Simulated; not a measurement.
# GaN: what strain does to the gap

GaN (space group P6₃mc, No. 186); a = 3.220 Å and c = 5.245 Å. The plane perpendicular to [001] was stretched or squeezed and the cell left free along [001], as in a thin film on a substrate; bands by Quantum ESPRESSO with PBE and spin–orbit coupling. The gap is that between the band edges, searched over the whole zone.

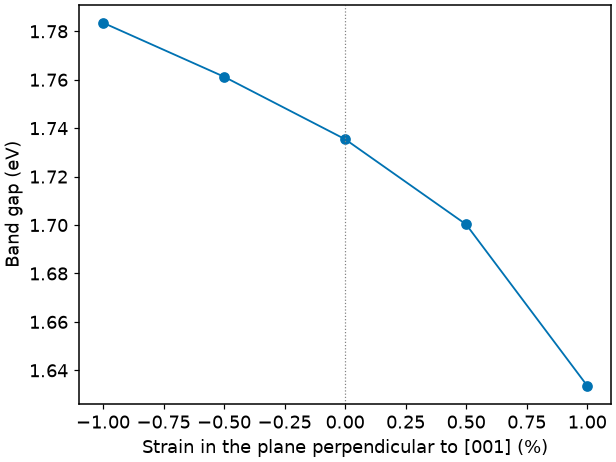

The gap is 1.74 eV without strain. At 0.5 % of compression it widens by 26 meV, at 0.5 % of stretching it narrows by 35 meV. PBE as a rule gives gaps that are too small; their change with strain is more reliable.

Values given without a source come from calculations.

Measured cost of this study's runs, whether or not they are used above (Quantum ESPRESSO's pw.x, PBE, spin-orbit, GaN, 4 atoms, cutoff 84 Ry), all on 4 MPI ranks of Arm Neoverse V1, shared host:

| run | k-mesh | dense mesh | runs | wall time |
| --- | --- | --- | --- | --- |
| SCF | 6×6×4 | – | 1 | 41 s |
| cell relaxation | 9×9×4 | – | 1 | 7.6 min |
| SCF | 9×9×4 | – | 1 | 1.7 min |
| relaxation of atoms | 9×9×4 | – | 12 | 85 s to 3.7 min each |
| states at fixed density | 18×18×8 | 18×18×8 | 5 | 3.7 to 4.3 min each |
| bands at fixed density | – | – | 10 | 96 s to 2.2 min each |

Each time is that of one step. Some steps read the files of earlier runs, which need not all be listed here.

[This study's Quantum ESPRESSO runs used version 7.5.]
